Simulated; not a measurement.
# C3H8MgO: single points with varied inputs

How do the results and run time of C3H8MgO respond when the settings are drawn wide?

Computed with an electronic-structure code, Gaussian basis. Level: the settings change from run to run.

## (1) The geometry

The structure was relaxed beforehand with PBE0-D4 in a triple-zeta def2 set.

SMILES `C[CH2][Mg][O]C`, 13 atoms, charge 0, spin multiplicity 1.

Atoms are counted from 1 here; the program's logs count them from 0.

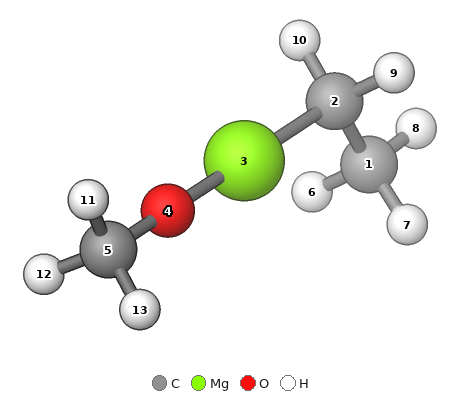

The geometry (carbon grey, magnesium green, oxygen red, hydrogen white); atoms are numbered from 1 in the order of the file.

## (2) PBE0/def2-TZVP

Set apart from the defaults: D4 dispersion.

File in.yaml:

```yaml
crystal:
  periodic: [false, false, false]
  atoms:
    - {symbol: C, position_ang: [-0.023139, 2.479640, 1.104520]}
    - {symbol: C, position_ang: [0.664698, 1.139382, 1.371894]}
    - {symbol: Mg, position_ang: [0.203834, -0.426504, 0.066174]}
    - {symbol: O, position_ang: [-0.181583, -1.755611, -1.034778]}
    - {symbol: C, position_ang: [-0.483214, -2.787205, -1.892394]}
    - {symbol: H, position_ang: [-1.113331, 2.399500, 1.153308]}
    - {symbol: H, position_ang: [0.217756, 2.875133, 0.113120]}
    - {symbol: H, position_ang: [0.267482, 3.250203, 1.828758]}
    - {symbol: H, position_ang: [1.753475, 1.273563, 1.358828]}
    - {symbol: H, position_ang: [0.433932, 0.802052, 2.390013]}
    - {symbol: H, position_ang: [0.070556, -3.704250, -1.641462]}
    - {symbol: H, position_ang: [-1.553366, -3.041705, -1.867467]}
    - {symbol: H, position_ang: [-0.236601, -2.538800, -2.935512]}
basis:
  gaussian: {orbitals: def2-TZVP}
hamiltonian: {xc: {name: PBE0}, dispersion: d4}
```

Command:

```sh
$ dft run in.yaml --threads 4 --pin off --events-out ev --progress --plain --max-ram 10444MiB
```

Output:

```text
Functional definition: PBE0
  name "PBE0"
  cite "Adamo & Barone, J. Chem. Phys. 110, 6158 (1999) doi:10.1063/1.478522"
  cite "Perdew, Burke & Ernzerhof, Phys. Rev. Lett. 77, 3865 (1996) doi:10.1103/PhysRevLett.77.3865"
  parent pbe
  parameter a = 0.25
  parameter kappa = 0.804
  parameter beta = 0.06672455060314922
  exchange = (1 - a)*pbe_x(kappa = kappa, mu = beta*pi^2/3) + a*exact_x
  correlation = pbe_c(beta = beta)
1331 factors; their error is unknown
mean field evaluation 1: about -10710.8227 eV, gradient 8.4e1 eV
mean field evaluation 2: about -10676.3554 eV, gradient 1.5e2 eV
mean field evaluation 4: about -10726.1401 eV, gradient 1.1e1 eV
mean field evaluation 8: about -10726.3847 eV, gradient 1.5e-1 eV
mean field evaluation 16: about -10726.3960 eV, gradient 9.8e-5 eV
mean field -10726.39601130 eV, -394.1877828030 hartree, gradient 1.9e-5 eV, S^2 0.000000; 0 other end points of the search recorded, 0 dependent functions left out
reference -10726.39605553 eV, -394.1877844283 hartree; 23, 23 occupied and 181, 181 virtual orbitals, 1331 factors
Total energy: -10726.54815896 eV, -394.1933741261 hartree
```

It took 1.9 s on 4 threads of Arm Neoverse V2, shared host; peak memory 0.34 GiB.

## (3) revPBE0/x2c-TZVPPall

Set apart from the defaults: high accuracy, the search for lower states set to light.

in.yaml: that of step 2 with these lines changed.

```diff
@@ -17,3 +17,6 @@
 basis:
-  gaussian: {orbitals: def2-TZVP}
-hamiltonian: {xc: {name: PBE0}, dispersion: d4}
+  gaussian: {orbitals: x2c-TZVPPall}
+hamiltonian: {xc: {name: revPBE0}}
+accuracy: high
+scf: {lower_state_search: light}
+output: {forces: true}
```

The command is unchanged.

Output, cut to the lines that bear on the results:

```text
Functional definition: revPBE0
  name "revPBE0"
  cite "Zhang & Yang, Phys. Rev. Lett. 80, 890 (1998) doi:10.1103/PhysRevLett.80.890"
  cite "Adamo & Barone, J. Chem. Phys. 110, 6158 (1999) doi:10.1063/1.478522"
  cite "Perdew, Burke & Ernzerhof, Phys. Rev. Lett. 77, 3865 (1996) doi:10.1103/PhysRevLett.77.3865"
[...]
4867 factors; integrals over basis functions are off by at most 5.0e-8 eV
[...]
mean field -10743.11449509 eV, -394.8021757502 hartree, gradient 4.7e-8 eV, S^2 0.000000; 0 other end points of the search recorded, 0 dependent functions left out
[...]
reference -10743.11450034 eV, -394.8021759430 hartree; 23, 23 occupied and 245, 245 virtual orbitals, 4867 factors
Total energy: -10743.11450034 eV, -394.8021759430 hartree
Relativity: scalar
Atom 0 at    -0.023139     2.479640     1.104520 Å, force    -0.049717     0.111880    -0.012258 eV/Å
[...]
Atom 3 at    -0.181583    -1.755611    -1.034778 Å, force     0.001708     0.007230     0.005486 eV/Å
Atom 4 at    -0.483214    -2.787205    -1.892394 Å, force    -0.027722    -0.096997    -0.079811 eV/Å
Atom 5 at    -1.113331     2.399500     1.153308 Å, force    -0.002797     0.007467     0.000165 eV/Å
Atom 6 at     0.217756     2.875133     0.113120 Å, force    -0.002461     0.007520    -0.000105 eV/Å
Atom 7 at     0.267482     3.250203     1.828758 Å, force    -0.005937     0.011508    -0.002330 eV/Å
Atom 8 at     1.753475     1.273563     1.358828 Å, force     0.003733     0.005778     0.009835 eV/Å
Atom 9 at     0.433932     0.802052     2.390013 Å, force     0.005869     0.006641     0.008146 eV/Å
Atom 10 at     0.070556    -3.704250    -1.641462 Å, force    -0.001310    -0.007478    -0.005174 eV/Å
Atom 11 at    -1.553366    -3.041705    -1.867467 Å, force    -0.002929    -0.006690    -0.005861 eV/Å
Atom 12 at    -0.236601    -2.538800    -2.935512 Å, force    -0.002105    -0.006397    -0.006487 eV/Å
Dipole moment:     0.042655     0.064798     0.084240 e Å
```

Wall time 21 s (4 threads of Arm Neoverse V2, shared host); peak memory 1.9 GiB.

Largest force 0.129 eV/Å, dipole 0.55 D.

## (4) wB97/def2-TZVPD

Options: high accuracy.

in.yaml: that of step 3 with these lines changed.

```diff
@@ -17,6 +17,4 @@
 basis:
-  gaussian: {orbitals: x2c-TZVPPall}
-hamiltonian: {xc: {name: revPBE0}}
+  gaussian: {orbitals: def2-TZVPD}
+hamiltonian: {xc: {name: wB97}}
 accuracy: high
-scf: {lower_state_search: light}
-output: {forces: true}
```

Same command.

Output, cut to the lines that bear on the results:

```text
Functional definition: wB97
  name "wB97"
  cite "Chai & Head-Gordon, J. Chem. Phys. 128, 084106 (2008) doi:10.1063/1.2834918"
  cite "Becke, J. Chem. Phys. 107, 8554 (1997) doi:10.1063/1.475007"
[...]
  # The coefficients of nought are those of the uniform gas.
[...]
      + integral(e_c_pw_opposite_spin*poly(b97_u_opposite, 1, cos1, cos2, cos3, cos4))
4356 factors; integrals over basis functions are off by at most 1.8e-8 eV
1087 factors; integrals over basis functions are off by at most 2.2e-9 eV
[...]
mean field -10734.45123995 eV, -394.4838069959 hartree, gradient 6.7e-8 eV, S^2 0.000000; 0 other end points of the search recorded, 0 dependent functions left out
reference -10734.45123803 eV, -394.4838069253 hartree; 23, 23 occupied and 235, 235 virtual orbitals, 4356 factors
Total energy: -10734.45123803 eV, -394.4838069253 hartree
```

Run time: 32 s. Hardware: 4 threads of Arm Neoverse V2, shared host; peak memory 2.4 GiB.

## (5) wB97X-V/pcseg-2

This run has charge -1, multiplicity 2, finite nuclei, high accuracy.

in.yaml: that of step 4 with these lines changed.

```diff
@@ -17,4 +17,7 @@
 basis:
-  gaussian: {orbitals: def2-TZVPD}
-hamiltonian: {xc: {name: wB97}}
+  gaussian: {orbitals: pcseg-2, nuclear_model: gaussian}
+total_charge: -1
+magnetization: {spin_polarized: true, initial_magnetization: 1}
+hamiltonian: {xc: {name: wB97X-V}}
 accuracy: high
+output: {forces: true}
```

The command is unchanged.

Output, cut to the lines that bear on the results:

```text
Functional definition: wB97X-V
  name "wB97X-V"
  cite "Mardirossian & Head-Gordon, Phys. Chem. Chem. Phys. 16, 9904 (2014) doi:10.1039/C3CP54374A"
  cite "Becke, J. Chem. Phys. 107, 8554 (1997) doi:10.1063/1.475007"
  cite "Vydrov & Van Voorhis, J. Chem. Phys. 133, 244103 (2010) doi:10.1063/1.3521275"
[...]
      + integral(e_c_pw_opposite_spin*poly(b97_u_opposite, cos0, cos1)) + vv10(b, c)
4674 factors; integrals over basis functions are off by at most 6.7e-8 eV
593 factors; integrals over basis functions are off by at most 2.3e-9 eV
[...]
mean field -10732.28966565 eV, -394.4043706055 hartree, gradient 9.3e-8 eV, S^2 0.752139; 4 other end points of the search recorded, 0 dependent functions left out
[...]
reference -10732.28966571 eV, -394.4043706075 hartree; 24, 23 occupied and 227, 228 virtual orbitals, 4674 factors
Total energy: -10732.28966571 eV, -394.4043706075 hartree
[...]
Atom 3 at    -0.181583    -1.755611    -1.034778 Å, force    -0.283767    -0.993707    -0.817625 eV/Å
Atom 4 at    -0.483214    -2.787205    -1.892394 Å, force     0.086058     0.292364     0.243833 eV/Å
Atom 5 at    -1.113331     2.399500     1.153308 Å, force    -0.093726    -0.045536    -0.031439 eV/Å
Atom 6 at     0.217756     2.875133     0.113120 Å, force     0.004593    -0.010460    -0.108281 eV/Å
Atom 7 at     0.267482     3.250203     1.828758 Å, force    -0.027858     0.208604     0.059741 eV/Å
Atom 8 at     1.753475     1.273563     1.358828 Å, force     0.196126     0.032839    -0.047615 eV/Å
Atom 9 at     0.433932     0.802052     2.390013 Å, force    -0.085871    -0.067854     0.172683 eV/Å
Atom 10 at     0.070556    -3.704250    -1.641462 Å, force     0.046569    -0.159371    -0.017687 eV/Å
Atom 11 at    -1.553366    -3.041705    -1.867467 Å, force    -0.137260    -0.083532    -0.043094 eV/Å
Atom 12 at    -0.236601    -2.538800    -2.935512 Å, force     0.011579    -0.026723    -0.163750 eV/Å
Dipole moment:    -0.139278     0.021238    -0.168625 e Å
```

It took 1.9 min on 4 threads of Arm Neoverse V2, shared host; peak memory 2.6 GiB.

Largest force 1.318 eV/Å, ⟨S²⟩ 0.752.

## (6) BHLYP/6-31G*

Set apart from the defaults: atoms shaken by 0.08 Å, high accuracy.

File in.yaml:

```yaml
crystal:
  periodic: [false, false, false]
  atoms:
    - {symbol: C, position_ang: [-0.032845, 2.386416, 1.076761]}
    - {symbol: C, position_ang: [0.738825, 1.222686, 1.392965]}
    - {symbol: Mg, position_ang: [0.377196, -0.431593, 0.123313]}
    - {symbol: O, position_ang: [-0.105744, -1.525519, -1.073396]}
    - {symbol: C, position_ang: [-0.549120, -2.752630, -1.848862]}
    - {symbol: H, position_ang: [-1.171722, 2.419395, 1.070117]}
    - {symbol: H, position_ang: [0.168649, 2.840593, -0.041966]}
    - {symbol: H, position_ang: [0.411013, 3.323832, 1.886040]}
    - {symbol: H, position_ang: [1.803883, 1.318666, 1.385251]}
    - {symbol: H, position_ang: [0.541981, 0.919031, 2.430440]}
    - {symbol: H, position_ang: [0.003074, -3.788811, -1.648529]}
    - {symbol: H, position_ang: [-1.440652, -3.042373, -1.918320]}
    - {symbol: H, position_ang: [-0.213110, -2.459719, -2.972162]}
basis:
  gaussian: {orbitals: "6-31G*"}
hamiltonian: {xc: {name: BHLYP}}
accuracy: high
```

The command is unchanged.

Output:

```text
Functional definition: BHLYP
  name "BHLYP"
  cite "Becke, J. Chem. Phys. 98, 1372 (1993) doi:10.1063/1.464304"
  cite "Becke, Phys. Rev. A 38, 3098 (1988) doi:10.1103/PhysRevA.38.3098"
  cite "Lee, Yang & Parr, Phys. Rev. B 37, 785 (1988) doi:10.1103/PhysRevB.37.785"
  parameter a = 0.5
  exchange = (1 - a)*b88_x + a*exact_x
  correlation = lyp_c
2187 factors; integrals over basis functions are off by at most 1.1e-8 eV
mean field evaluation 1: about -10719.2497 eV, gradient 6.0e1 eV
mean field evaluation 2: about -10714.1112 eV, gradient 7.8e1 eV
mean field evaluation 4: about -10726.9916 eV, gradient 3.9e0 eV
mean field evaluation 8: about -10727.0377 eV, gradient 1.5e-1 eV
mean field evaluation 16: about -10727.0378 eV, gradient 2.3e-5 eV
mean field -10727.03780847 eV, -394.2113684137 hartree, gradient 8.1e-8 eV, S^2 0.000000; 0 other end points of the search recorded, 0 dependent functions left out
reference -10727.03784249 eV, -394.2113696639 hartree; 23, 23 occupied and 72, 72 virtual orbitals, 2187 factors
Total energy: -10727.03784249 eV, -394.2113696639 hartree
```

It took 2.6 s on 4 threads of Arm Neoverse V2, shared host; peak memory 0.35 GiB.

## (7) wPBEh/pcseg-2

Options: multiplicity 3.

File in.yaml:

```yaml
crystal:
  periodic: [false, false, false]
  atoms:
    - {symbol: C, position_ang: [-0.023139, 2.479640, 1.104520]}
    - {symbol: C, position_ang: [0.664698, 1.139382, 1.371894]}
    - {symbol: Mg, position_ang: [0.203834, -0.426504, 0.066174]}
    - {symbol: O, position_ang: [-0.181583, -1.755611, -1.034778]}
    - {symbol: C, position_ang: [-0.483214, -2.787205, -1.892394]}
    - {symbol: H, position_ang: [-1.113331, 2.399500, 1.153308]}
    - {symbol: H, position_ang: [0.217756, 2.875133, 0.113120]}
    - {symbol: H, position_ang: [0.267482, 3.250203, 1.828758]}
    - {symbol: H, position_ang: [1.753475, 1.273563, 1.358828]}
    - {symbol: H, position_ang: [0.433932, 0.802052, 2.390013]}
    - {symbol: H, position_ang: [0.070556, -3.704250, -1.641462]}
    - {symbol: H, position_ang: [-1.553366, -3.041705, -1.867467]}
    - {symbol: H, position_ang: [-0.236601, -2.538800, -2.935512]}
basis:
  gaussian: {orbitals: pcseg-2}
magnetization: {spin_polarized: true, initial_magnetization: 2}
hamiltonian: {xc: {name: wPBEh}}
output: {forces: true}
```

Same command.

Output, cut to the lines that bear on the results:

```text
Functional definition: wPBEh
  name "wPBEh"
  cite "Heyd, Scuseria & Ernzerhof, J. Chem. Phys. 118, 8207 (2003) doi:10.1063/1.1564060"
  cite "Krukau, Vydrov, Izmaylov & Scuseria, J. Chem. Phys. 125, 224106 (2006) doi:10.1063/1.2404663"
  cite "Heyd & Scuseria, J. Chem. Phys. 120, 7274 (2004) doi:10.1063/1.1668634"
  cite "Ernzerhof & Perdew, J. Chem. Phys. 109, 3313 (1998) doi:10.1063/1.476928"
  cite "Perdew, Burke & Ernzerhof, Phys. Rev. Lett. 77, 3865 (1996) doi:10.1103/PhysRevLett.77.3865"
  parent pbe
[...]
1267 factors; their error is unknown
111 factors; integrals over basis functions are off by at most 1.2e-6 eV
[...]
mean field -10723.27092771 eV, -394.0729380993 hartree, gradient 7.2e-9 eV, S^2 2.005005; 8 other end points of the search recorded, 0 dependent functions left out
[...]
Atom 3 at    -0.181583    -1.755611    -1.034778 Å, force    -0.398751    -0.661151    -0.810443 eV/Å
Atom 4 at    -0.483214    -2.787205    -1.892394 Å, force     0.062698     0.024951     0.103797 eV/Å
Atom 5 at    -1.113331     2.399500     1.153308 Å, force     0.045890    -0.023258     0.096161 eV/Å
Atom 6 at     0.217756     2.875133     0.113120 Å, force     0.089149    -0.007851     0.062428 eV/Å
Atom 7 at     0.267482     3.250203     1.828758 Å, force     0.233272    -0.240926     0.188413 eV/Å
Atom 8 at     1.753475     1.273563     1.358828 Å, force     0.150277    -0.624477    -0.811635 eV/Å
Atom 9 at     0.433932     0.802052     2.390013 Å, force    -0.495845    -0.855791    -0.307162 eV/Å
Atom 10 at     0.070556    -3.704250    -1.641462 Å, force    -0.013635    -0.020490    -0.029259 eV/Å
Atom 11 at    -1.553366    -3.041705    -1.867467 Å, force     0.045045    -0.003223     0.093132 eV/Å
Atom 12 at    -0.236601    -2.538800    -2.935512 Å, force     0.082868     0.011945     0.064107 eV/Å
Dipole moment:     0.139149     0.674457     0.485910 e Å
```

Wall time 1.8 min (4 threads of Arm Neoverse V2, shared host); peak memory 1.2 GiB.

Largest force 5.382 eV/Å, dipole 4.05 D, ⟨S²⟩ 2.005.

## (8) HSE06/x2c-TZVPPall

This run has multiplicity 3, D4 dispersion, high accuracy.

in.yaml: that of step 7 with these lines changed.

```diff
@@ -17,5 +17,5 @@
 basis:
-  gaussian: {orbitals: pcseg-2}
+  gaussian: {orbitals: x2c-TZVPPall}
 magnetization: {spin_polarized: true, initial_magnetization: 2}
-hamiltonian: {xc: {name: wPBEh}}
-output: {forces: true}
+hamiltonian: {xc: {name: HSE06}, dispersion: d4}
+accuracy: high
```

The command is unchanged.

Output, cut to the lines that bear on the results:

```text
Functional definition: HSE06
  name "HSE06"
  cite "Heyd, Scuseria & Ernzerhof, J. Chem. Phys. 118, 8207 (2003) doi:10.1063/1.1564060"
  cite "Krukau, Vydrov, Izmaylov & Scuseria, J. Chem. Phys. 125, 224106 (2006) doi:10.1063/1.2404663"
  cite "Heyd & Scuseria, J. Chem. Phys. 120, 7274 (2004) doi:10.1063/1.1668634"
  cite "Ernzerhof & Perdew, J. Chem. Phys. 109, 3313 (1998) doi:10.1063/1.476928"
  cite "Perdew, Burke & Ernzerhof, Phys. Rev. Lett. 77, 3865 (1996) doi:10.1103/PhysRevLett.77.3865"
  parent pbe
[...]
  # The whole range is PBE's own exchange, as in plane waves. The composition of these papers is wPBEh.
[...]
4867 factors; integrals over basis functions are off by at most 5.0e-8 eV
143 factors; integrals over basis functions are off by at most 1.7e-9 eV
[...]
mean field -10732.94351479 eV, -394.4283991182 hartree, gradient 8.9e-8 eV, S^2 2.004955; 7 other end points of the search recorded, 0 dependent functions left out
reference -10732.94352099 eV, -394.4283993461 hartree; 24, 22 occupied and 244, 246 virtual orbitals, 4867 factors
Total energy: -10733.08443608 eV, -394.4335778802 hartree
Relativity: scalar
```

Run time: 2.9 min. Hardware: 4 threads of Arm Neoverse V2, shared host; peak memory 2.4 GiB.

⟨S²⟩ 2.005.

## (9) SPW92/aug-pcseg-2

in.yaml: that of step 8 with these lines changed.

```diff
@@ -17,5 +17,4 @@
 basis:
-  gaussian: {orbitals: x2c-TZVPPall}
-magnetization: {spin_polarized: true, initial_magnetization: 2}
-hamiltonian: {xc: {name: HSE06}, dispersion: d4}
-accuracy: high
+  gaussian: {orbitals: aug-pcseg-2}
+hamiltonian: {xc: {name: SPW92}}
+output: {forces: true}
```

Launched as before.

Output, cut to the lines that bear on the results:

```text
Functional definition: SPW92
  name "SPW92"
  cite "Dirac, Proc. Camb. Phil. Soc. 26, 376 (1930) doi:10.1017/S0305004100016108"
  cite "Slater, Phys. Rev. 81, 385 (1951) doi:10.1103/PhysRev.81.385"
  cite "Perdew & Wang, Phys. Rev. B 45, 13244 (1992) doi:10.1103/PhysRevB.45.13244"
[...]
1565 factors; their error is unknown
[...]
mean field -10664.32066315 eV, -391.9065558345 hartree, gradient 4.2e-5 eV, S^2 0.000000; 0 other end points of the search recorded, 0 dependent functions left out
[...]
reference -10664.32074011 eV, -391.9065586627 hartree; 23, 23 occupied and 373, 373 virtual orbitals, 1565 factors
Total energy: -10664.32074011 eV, -391.9065586627 hartree
Atom 0 at    -0.023139     2.479640     1.104520 Å, force     0.216481    -0.529846     0.034969 eV/Å
Atom 1 at     0.664698     1.139382     1.371894 Å, force    -0.299865     0.301097    -0.246156 eV/Å
[...]
Atom 3 at    -0.181583    -1.755611    -1.034778 Å, force    -0.024851    -0.083823    -0.070156 eV/Å
Atom 4 at    -0.483214    -2.787205    -1.892394 Å, force     0.107214     0.372735     0.307646 eV/Å
Atom 5 at    -1.113331     2.399500     1.153308 Å, force    -0.264104    -0.007332     0.006147 eV/Å
Atom 6 at     0.217756     2.875133     0.113120 Å, force     0.048329     0.104256    -0.238012 eV/Å
Atom 7 at     0.267482     3.250203     1.828758 Å, force     0.084050     0.181133     0.190373 eV/Å
Atom 8 at     1.753475     1.273563     1.358828 Å, force     0.251244    -0.010690    -0.029968 eV/Å
Atom 9 at     0.433932     0.802052     2.390013 Å, force    -0.060392    -0.121954     0.213545 eV/Å
Atom 10 at     0.070556    -3.704250    -1.641462 Å, force     0.141467    -0.252150     0.055671 eV/Å
Atom 11 at    -1.553366    -3.041705    -1.867467 Å, force    -0.283335    -0.079476    -0.004169 eV/Å
Atom 12 at    -0.236601    -2.538800    -2.935512 Å, force     0.060732     0.051893    -0.283213 eV/Å
Dipole moment:     0.044919     0.100342     0.103387 e Å
```

Run time: 3.9 s. Hardware: 4 threads of Arm Neoverse V2, shared host; peak memory 0.66 GiB.

Largest force 0.573 eV/Å, dipole 0.72 D.

## (10) PBE-QIDH/6-31G*

Set apart from the defaults: finite nuclei.

in.yaml: that of step 9 with these lines changed.

```diff
@@ -17,4 +17,3 @@
 basis:
-  gaussian: {orbitals: aug-pcseg-2}
-hamiltonian: {xc: {name: SPW92}}
-output: {forces: true}
+  gaussian: {orbitals: "6-31G*", nuclear_model: gaussian}
+hamiltonian: {xc: {name: PBE-QIDH}}
```

The command is unchanged.

Output, cut to the lines that bear on the results:

```text
Functional definition: PBE-QIDH
  name "PBE-QIDH"
  cite "Brémond, Sancho-García, Pérez-Jiménez & Adamo, J. Chem. Phys. 141, 031101 (2014) doi:10.1063/1.4890314"
  cite "Perdew, Burke & Ernzerhof, Phys. Rev. Lett. 77, 3865 (1996) doi:10.1103/PhysRevLett.77.3865"
[...]
952 factors; integrals over basis functions are off by at most 6.4e-4 eV
[...]
mean field -10712.40499279 eV, -393.6736223563 hartree, gradient 6.8e-6 eV, S^2 0.000000; 0 other end points of the search recorded, 0 dependent functions left out
5 core orbitals not correlated: weight in the atoms' cores, before any rotation towards them, 1.000 or more for the frozen orbitals, at most 0.000 for the correlated occupied ones
reference -10712.40500736 eV, -393.6736228917 hartree; 18, 18 occupied and 72, 72 virtual orbitals, 952 factors
second order -18.83279259 eV of doubles, -0.00000000 eV of singles
Total energy: -10718.68260489 eV, -393.9043203459 hartree
```

Run time: 1.4 s. Hardware: 4 threads of Arm Neoverse V2, shared host.

## (11) All runs side by side

| level | charge | multiplicity | geometry | functions | energy (eV) | time |
| --- | --- | --- | --- | --- | --- | --- |
| PBE0/def2-TZVP | 0 | 1 | relaxed | 204 | -10726.548 | 1.9 s |
| revPBE0/x2c-TZVPPall | 0 | 1 | relaxed | 268 | -10743.115 | 21 s |
| wB97/def2-TZVPD | 0 | 1 | relaxed | 258 | -10734.451 | 32 s |
| wB97X-V/pcseg-2 | -1 | 2 | relaxed | 251 | -10732.290 | 1.9 min |
| BHLYP/6-31G* | 0 | 1 | shaken | 95 | -10727.038 | 2.6 s |
| wPBEh/pcseg-2 | 0 | 3 | relaxed | 251 | -10723.271 | 1.8 min |
| HSE06/x2c-TZVPPall | 0 | 3 | relaxed | 268 | -10733.084 | 2.9 min |
| SPW92/aug-pcseg-2 | 0 | 1 | relaxed | 396 | -10664.321 | 3.9 s |
| PBE-QIDH/6-31G* | 0 | 1 | relaxed | 95 | -10718.683 | 1.4 s |

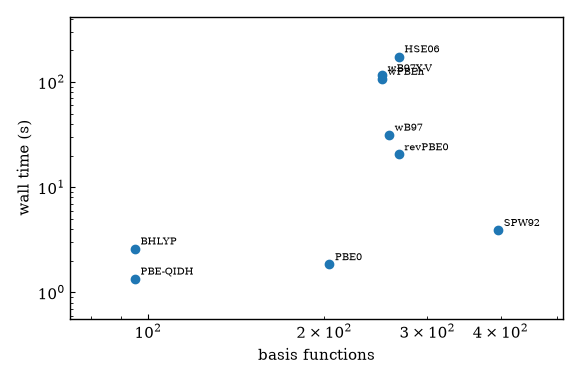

Wall time against the number of basis functions (shared host).

## (12) Summary of results

| quantity | value |
| --- | --- |
| runs | 9 |
| quickest | PBE-QIDH/6-31G*, 1.4 s |
| slowest | HSE06/x2c-TZVPPall, 2.9 min |
| spread of total energies, same state and geometry | 78.8 eV |
| dipole, same state and geometry | 0.55 to 0.72 D |

**Reading.** HSE06/x2c-TZVPPall took 130 times as long as PBE-QIDH/6-31G*. The jobs differ in tasks and options as well as level. The totals spread over 79 eV; they can't be compared across methods or bases. Some of these runs are scalar-relativistic and others not, which shifts the totals of all-electron atoms past neon by eV; core potentials, where a basis has them, take the core out of the total altogether. At the PBE0-D4/def2-TZVP geometry and in the same state, runs without warnings or point charges leave forces up to 0.57 eV/Å (SPW92/aug-pcseg-2).
